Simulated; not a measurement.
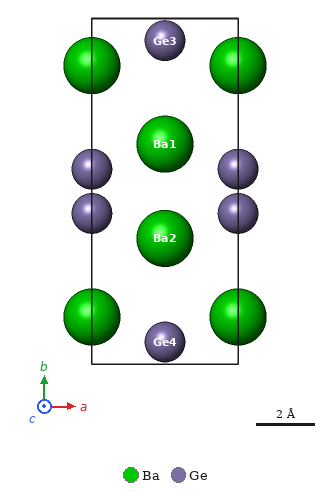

Figure 1. The structure as given in the input (spheres-only view of the cell 2 times as large as that of the calculation, set on its symmetry axes, along the c axis; atoms are numbered from 1 in the order of the input). An atom can appear more than once, as a periodic image.

# Band-structure calculation, with input and output: BaGe

The run: band-structure calculation of BaGe (4 atoms in the cell). Method and program: DFT r2SCAN, scalar-relativistic, plane waves, PAW, no spin polarisation.

The structure derives from an entry of the Crystallography Open Database. Figures and captions count atoms from 1; the log counts them from 0 in places.

The program's output
```
scf.n_extra_bands = 10 over 24 filled bands (N_el = 48.0): the run solves 34 bands
Engine: dft, aarch64-unknown-linux-gnu
Pseudopotentials: kind: paw
Pseudopotential: Ba, paw, valence charge 10, recommended cutoff 500 eV (meta_gga), Ba.paw
Pseudopotential: Ge, paw, valence charge 14, recommended cutoff 500 eV (meta_gga), Ge.paw
Functional definition: r2SCAN
  parameter k0 = 0.174
  parameter k1 = 0.065
  parameter a1 = 4.9479
  exchange = r2scan_x(k0 = k0, k1 = k1, a1 = a1)
  correlation = r2scan_c
Crystal: 4 atoms, lattice volume = 132.339 Å³
Basis set: ecut = 500 eV, 3355 PW (Γ), exchange–correlation on 192×192×128 points (64 copies of the dense FFT grid, shifted against one another)
Bands: 34, of which v1, the nominal top of the filled ones, is band 24 counted from 1 (23 counted from 0)
Symmetry: 8 space group operations
Space group: Cmcm (ITA 63), of the structure as read, at distance tolerance 5.1e-5 Å
k-points: 186 of 1000
Non-local potential: Ba, projectors of the file, l = 0: 3, l = 1: 2, l = 2: 2, l = 3: 2
Non-local potential: Ge, projectors of the file, l = 0: 2, l = 1: 2, l = 2: 3, l = 3: 1
PAW form: soft (Blöchl's): semilocal exchange-correlation on the pseudo side does not see the compensation charge
PAW frozen core: Ba, regenerated for the run's functional (the file was generated under x = pbe(κ = 0.804, μ = 0.2195149727645171), c = pbe(β = 0.06672455060314922))
PAW frozen core: Ge, regenerated for the run's functional (the file was generated under x = pbe(κ = 0.804, μ = 0.2195149727645171), c = pbe(β = 0.06672455060314922))
PAW one-centre angular grid: Ba, 302 points (default); XC on 160 Gauss nodes
PAW one-centre angular grid: Ge, 590 points (default); XC on 160 Gauss nodes
Initial density: superposition of atomic densities (neutral atoms: chi_scale 0, normalization atom), corrected by the library's trained network
Initial wavefunctions: pseudopotential atomic-orbital guess
Functional: x = r2scan, c = r2scan; τ floored in thin density (d = 2e-4 eV/Å³)
SCF iter   1: F=—  HF=-20537.498586 eV  |F-HF|=—  |Δ(HF+E_count)|=         —  Δρ=6.12e-3  dr2=1.05e-1  dr2_τ=7.63e-3  ethr=1.77e-3  ⟨swp⟩=8.8  Hψ=33468  notcnv=0  defer=44
preconditioner: auto → Kerker (q_TF=auto, 2.304 Å⁻¹)  [metal: Δε(μ)=0.020 eV  Ē_g=12.123 eV  σ=0.100 eV  W_gap=0.11  n_scr=26 (ndim 8)  ℏωp=15.8 eV  f_vac=0.000  D(μ)=0.73/eV (n_scr^D=0)]
SCF iter   2: F=—  HF=-20537.617716 eV  |F-HF|=—  |Δ(HF+E_count)|=   1.19e-1  Δρ=3.36e-3  dr2=4.28e-2  dr2_τ=3.99e-4  ethr=2.18e-4  ⟨swp⟩=2.0  Hψ=13125  notcnv=0  defer=650
SCF iter   3: F=—  HF=-20537.610589 eV  |F-HF|=—  |Δ(HF+E_count)|=   7.13e-3  Δρ=1.75e-3  dr2=1.24e-2  dr2_τ=1.76e-4  ethr=8.92e-5  ⟨swp⟩=3.0  Hψ=10804  notcnv=0  defer=650
SCF iter   4: F=—  HF=-20537.608213 eV  |F-HF|=—  |Δ(HF+E_count)|=   2.38e-3  Δρ=5.40e-4  dr2=7.22e-4  dr2_τ=1.42e-5  ethr=2.59e-5  ⟨swp⟩=2.4  Hψ=8310  notcnv=0  defer=650
SCF iter   5: F=—  HF=-20537.608398 eV  |F-HF|=—  |Δ(HF+E_count)|=   1.85e-4  Δρ=1.91e-4  dr2=1.40e-4  dr2_τ=1.21e-6  ethr=1.50e-6  ⟨swp⟩=2.1  Hψ=7417  notcnv=0  defer=650
SCF iter   6: F=—  HF=-20537.608401 eV  |F-HF|=—  |Δ(HF+E_count)|=   3.25e-6  Δρ=4.77e-5  dr2=8.97e-6  dr2_τ=1.52e-7  ethr=2.93e-7  ⟨swp⟩=2.1  Hψ=7420  notcnv=0  defer=650
SCF iter   7: F=—  HF=-20537.608423 eV  |F-HF|=—  |Δ(HF+E_count)|=   2.22e-5  Δρ=1.88e-5  dr2=1.11e-6  dr2_τ=8.65e-9  ethr=1.87e-8  ⟨swp⟩=2.4  Hψ=8406  notcnv=0  defer=650
SCF iter   8: F=-20537.608424 eV  HF=-20537.608424 eV  |F-HF|=5.90e-9  |Δ(HF+E_count)|=   1.26e-7  Δρ=4.11e-6  dr2=3.42e-8  dr2_τ=7.21e-10  ethr=2.08e-10  ⟨swp⟩=14.1  Hψ=51304  notcnv=0
SCF 1 converged in 8 iterations: F = -20537.608424 eV  dr2 = 3.42e-8
  greatest PAW one-centre occupation: 0.998 electrons in one spin orbital (limit 2), on the Ge atom at site 3 (counted from 0), in its partial waves of l = 2
```

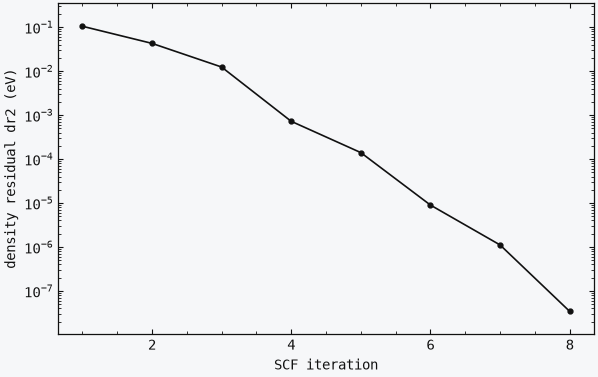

Figure 2. Convergence of the self-consistent field: density residual dr2 against the SCF iteration. The residual falls at every step.

```
NSCF: frozen V_eff on 158 k-points
NSCF: frozen V_eff on 512 k-points
SCF converged after 8 iterations
Free energy (F): -20537.608424 eV
Harris-Foulkes:  -20537.608424 eV  (|F-HF|=5.90e-9)
Internal energy: -20537.603874 eV  (E = F + TS)
E sigma→0 (E₀):  -20537.606149 eV
Entropy (-TS):   -0.004549 eV (-1.137 meV/atom)
Fermi energy:    9.003784 eV
--- Per-component energies (eV) ---
  E_band       = -396.084601
  E_kinetic    = 559.931197
  E_local      = -6193.498376  (includes V_loc(G=0)·N_el)
  E_nonlocal   = 949.198377
  E_hartree    = 2708.163812
  E_xc         = -452.960225
  E_vxc        = -431.413403  (∫ρ·V_xc dr)
  E_paw        = -14569.601581  (= ΣΔE_a)
  E_vpaw       = -718.554129  (= ΣTr[D̂ρ^β])
  E_aug_tail   = 0.000034  (compensation charges beyond the density's cutoff)
  E_vtau       = 21.929323  (kinetic-family band-sum trace: ∫τ·v_τ [+ j·A + Jᵃ·Aᵃ] dr)
  E_ewald      = -3536.806413
  E_core_change = -2.030700  (= ΣΔE_core)
  E_smearing   = -0.004549  (= −TS)
  E_closure    = 0.000000  (closes the sum)
  Σ components = -20537.608424   (vs F -20537.608424, Δ=0.00e0)
--- Forces (eV/Å), atoms counted from 1 ---
  atom   1  Ba     0.00000000    -0.00038080    -0.00000000
  atom   2  Ba     0.00000000     0.00038080     0.00000000
  atom   3  Ge     0.00000000    -0.00091726     0.00000000
  atom   4  Ge     0.00000000     0.00091726    -0.00000000
  max |Σ_I F_I| component: 0.00e0 eV/Å
--- Stress (GPa, compression-positive) ---
        0.003258       0.000000       0.000000
        0.000000       0.003552       0.000000
        0.000000       0.000000      -0.000072
  P = ⅓ Tr σ = 0.0022 GPa (0.022 kbar)
--- Band table (eV; the first three rows and the last of 186) ---
  k-point 0: bands = ["-20.3579", "-20.2433", "-15.8019", "-15.7440", "-15.7077", "-15.6923", "-15.6414", "-15.6326", "-15.6307", "-15.6280", "-15.6155", "-15.5865", "-5.6341", "-5.1940", "-5.1351", "-5.1335", "-4.8794", "-4.8425", "-1.2986", "2.6670", "7.0144", "7.2844", "7.3471", "8.4382", "9.8955", "10.4738", "10.6218", "11.2922", "12.0932", "12.4061", "12.4847", "12.4869", "12.6066", "12.7175"]
  k-point 1: bands = ["-20.3529", "-20.2438", "-15.8024", "-15.7387", "-15.7128", "-15.6918", "-15.6455", "-15.6340", "-15.6279", "-15.6251", "-15.6152", "-15.5871", "-5.6142", "-5.1864", "-5.1704", "-5.1286", "-4.8951", "-4.8933", "-1.2048", "2.6303", "6.7174", "6.9982", "7.4342", "8.9770", "9.5136", "10.4365", "10.9745", "11.1470", "11.2010", "12.3253", "12.4468", "12.7377", "13.1463", "13.7525"]
  k-point 2: bands = ["-20.3389", "-20.2459", "-15.8022", "-15.7260", "-15.7251", "-15.6903", "-15.6533", "-15.6382", "-15.6214", "-15.6203", "-15.6142", "-15.5889", "-5.5583", "-5.2590", "-5.1660", "-5.1162", "-5.0272", "-4.9350", "-0.9353", "2.4499", "6.0606", "6.9647", "7.6259", "8.7981", "9.6699", "9.7583", "10.7628", "11.0405", "12.0294", "12.4247", "12.4715", "12.9692", "14.2576", "14.2953"]
  k-point 185: bands = ["-20.2765", "-20.2765", "-15.7773", "-15.7773", "-15.6773", "-15.6773", "-15.6714", "-15.6714", "-15.6125", "-15.6125", "-15.6010", "-15.6010", "-5.6899", "-5.6899", "-5.1011", "-5.1011", "-4.9399", "-4.9399", "0.8060", "0.8060", "6.1522", "6.1522", "7.5904", "7.5904", "9.9154", "9.9154", "10.8560", "10.8560", "11.0756", "11.0756", "14.0233", "14.0233", "14.4007", "14.4007"]
--- Löwdin populations: 4 sites ---
  site symbol       q [e]
     0     Ba      8.3953
     1     Ba      8.3953
     2     Ge     15.1928
     3     Ge     15.1928
  spilling = 0.017162 (of n_electrons = 48.000000)
--- Bader charges: 4 sites ---
  site symbol  charge [e]  shift [e]
     0     Ba      1.1411     0.0000
     1     Ba      1.1411     0.0000
     2     Ge     -1.1411     0.0000
     3     Ge     -1.1412     0.0000
  estimated error of the sums over rays = 4.2e-4 e
```

File bader_charges.tsv
```
# site	symbol	x_ang	y_ang	z_ang	partial_charge_e	electrons	volume_ang3	relative_density_drop	shared_charge_e	partial_wave_shift_e
# quadrature_error_electrons = 4.2e-4
0	Ba	2.5442	-4.3753	3.2418	1.14112	54.85888	31.29	-	1.14112	0.00000
1	Ba	2.5442	4.3753	1.0806	1.14114	54.85886	31.29	-	1.14114	0.00000
2	Ge	2.5442	-0.7710	3.2418	-1.14110	33.14110	34.88	-	-1.14110	0.00000
3	Ge	2.5442	0.7710	1.0806	-1.14116	33.14116	34.88	-	-1.14116	0.00000
```

File populations.tsv
```
# site	symbol	l	j	q
# orbitals = lowdin
# n_electrons = 48.000000
# spilling = 0.017162
0	Ba	0_5S	-	1.953301
0	Ba	0_6S	-	0.482004
0	Ba	1_5P	-	5.960022
1	Ba	0_5S	-	1.953301
1	Ba	0_6S	-	0.482004
1	Ba	1_5P	-	5.960022
2	Ge	0_4S	-	1.611785
2	Ge	1_4P	-	3.582724
2	Ge	2_3D	-	9.998274
3	Ge	0_4S	-	1.611785
3	Ge	1_4P	-	3.582724
3	Ge	2_3D	-	9.998274
```

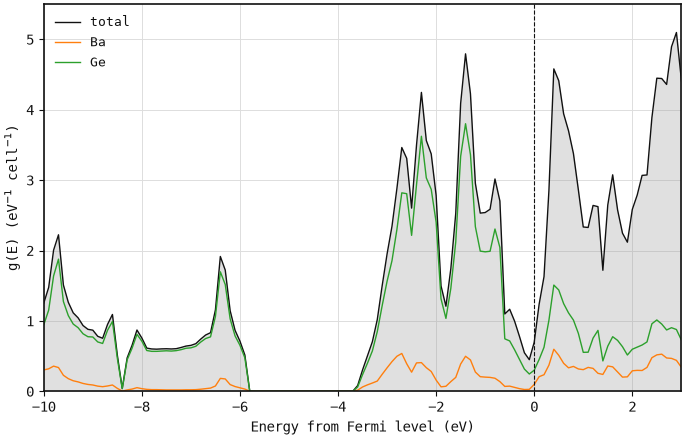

Figure 3. Density of states (projected on Löwdin-orthogonalised atomic shells), with energies from the Fermi level. There are states at the Fermi level: a metal at this level of theory.

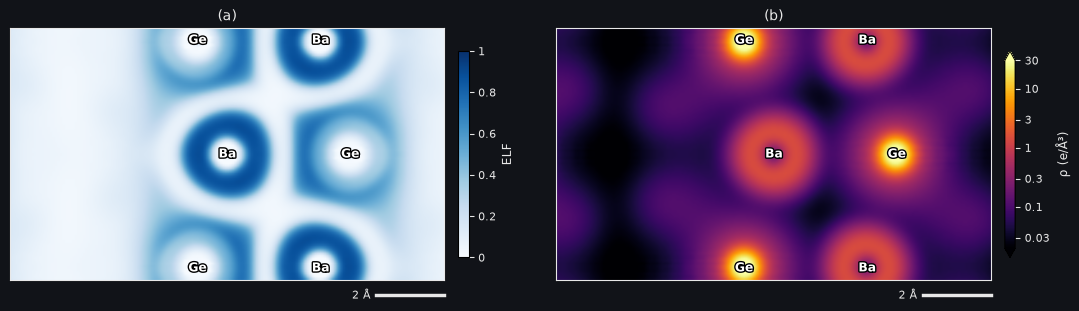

Figure 4. (a) electron localisation function; (b) valence pseudo-density on the (101) plane of the conventional cell. Ba–Ge (3.45 Å): ρ at the midpoint is about 0.12 e/Å³; the ELF peaks at about 0.60 in the valence shell of Ge, 1.3 Å from its nucleus, and drops to about 0.10 between the two atoms (a largely ionic contact). Ba–Ge (3.60 Å): ρ at the midpoint is about 0.1 e/Å³; the ELF peaks at about 0.75 in the valence shell of Ge, 1.3 Å from its nucleus, and drops to about 0.10 between the two atoms, which marks ionic bonding with no shared pair. Away from the nuclei the density in this plane falls to 0.02 e/Å³ at its lowest. The strong features right at Ba lie inside the PAW spheres (semicore, d or f shells) and say nothing about bonding. The fields are those of the smooth PAW valence density.

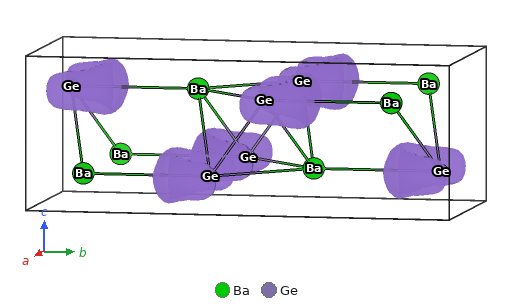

Figure 5. Isosurface of the electron localisation function at 0.7 (purple), seen slightly off an axis. Core shells and regions of very low density are left out. Sticks mark near contacts. The outline is the cell set on symmetry axes. Profiles from the grid: Ge–Ge (2.65 Å): the ELF peaks at about 0.65 between the atoms.

This output came from the following input.

The input
```yaml
crystal:
  lattice:
    - [2.5442376043, -6.0169851845, 0.0]
    - [2.5442376043, 6.0169851845, 0.0]
    - [0.0, 0.0, 4.322368332]
  atoms:
    - { symbol: Ba, position: [0.8635800465, 0.1364199535, 0.75] }
    - { symbol: Ba, position: [0.1364199535, 0.8635800465, 0.25] }
    - { symbol: Ge, position: [0.5640670908, 0.4359329092, 0.75] }
    - { symbol: Ge, position: [0.4359329092, 0.5640670908, 0.25] }
basis:
  ecutwfc: 500
kpoints:
  mp_grid: { grid: [10, 10, 10] }
  band_path:
    path:
      - [[0.0, 0.0, 0.0], [-0.5, 0.5, 0.0], [-0.29469896, 0.70530104, 0.0]]
      - [[0.29469896, 0.29469896, 0.0], [0.0, 0.0, 0.0], [0.0, 0.0, 0.5], [0.29469896, 0.29469896, 0.5]]
      - [[-0.29469896, 0.70530104, 0.5], [-0.5, 0.5, 0.5], [-0.5, 0.5, 0.0]]
      - [[0.0, 0.0, 0.0], [0.0, 0.5, 0.0], [0.0, 0.5, 0.5], [0.0, 0.0, 0.5], [-0.5, 0.5, 0.5]]
    npoints: 14
hamiltonian:
  xc: r2scan
scf:
  occupations: { method: gaussian, width: 0.1 }
  n_extra_bands: 10
output:
  forces: true
  stress: true
  eigenvalues: true
  populations: true
  dos: { projected: true, de: 0.02, nscf_kmesh: { grid: [15, 15, 15] } }
  bader: true
  write_density: true
  write_potential: true
  elf: true
  volumetric_format: npy
```

Launched with:
```bash
dft run input.yaml --threads 1 --pin off --max-ram 2560MiB --backend cpu --events-out ev --progress --plain --runs-dir out
```

Summary

```csv
quantity,value
outcome,converged
space group (tolerance 0.01 Å),Cmcm (63)
electrons treated,48
free energy,−20537.6084 eV
Fermi energy,9.004 eV
gap on the k-point mesh,none (metallic)
pressure,0.00 GPa
largest force (length of the vector),0.001 eV/Å
hardware,"1 thread of Arm Neoverse V1, 24 GiB of memory available, shared host"
wall time,5.4 min
peak memory,2 GiB
```
